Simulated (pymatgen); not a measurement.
# ZrSiS: neutron powder diffraction

ZrSiS, tetragonal, space group P4/nmm (No. 129); a = 3.544 Å and c = 8.055 Å. The neutron powder pattern was calculated from the crystal structure from 5° to 95° for neutrons of 1.909 Å (kinematic theory, the nuclei alone scatter, B factors of 0.6 to 0.8 Å²). Lines under 1 % of the strongest are left out.

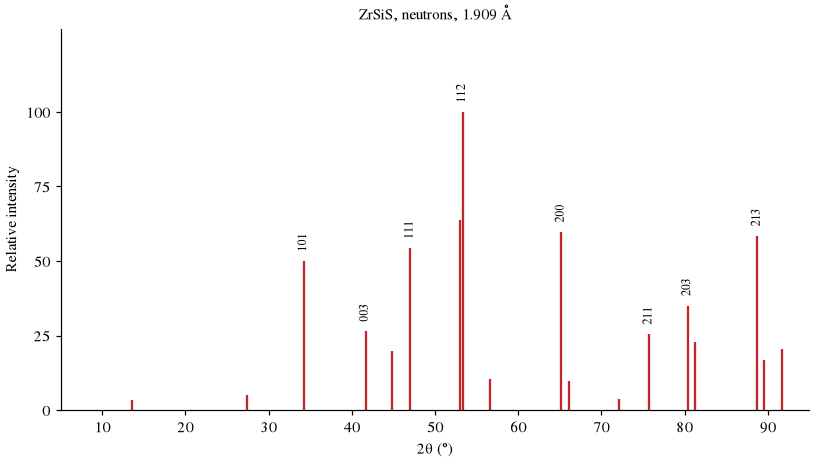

The strongest line is (112) at 2θ = 53.31°, which by Bragg's law belongs to a spacing of 2.128 Å. The next strongest, (103) at 52.97°, reaches 64 % of it. Towards low angles the pattern ends with (001) at 13.61°, from planes 8.055 Å apart. The lines (001), (002), (003) and (004) are orders of reflection by the same planes, stacked along the long c axis.

The nine strongest lines:

| 2θ (°) | d (Å) | hkl | planes | relative intensity |
| --- | --- | --- | --- | --- |
| 34.22 | 3.244 | 101 | 8 | 50 |
| 41.65 | 2.685 | 003 | 2 | 26 |
| 47.02 | 2.393 | 111 | 8 | 54 |
| 52.97 | 2.140 | 103 | 8 | 64 |
| 53.31 | 2.128 | 112 | 8 | 100 |
| 65.19 | 1.772 | 200 | 4 | 60 |
| 75.73 | 1.555 | 211 | 16 | 25 |
| 80.39 | 1.479 | 203 | 8 | 35 |
| 88.75 | 1.365 | 213 | 16 | 58 |

Measured cost: 1.4 s on 1 thread of Arm Neoverse V1, shared host (pymatgen, neutron powder pattern, ZrSiS).
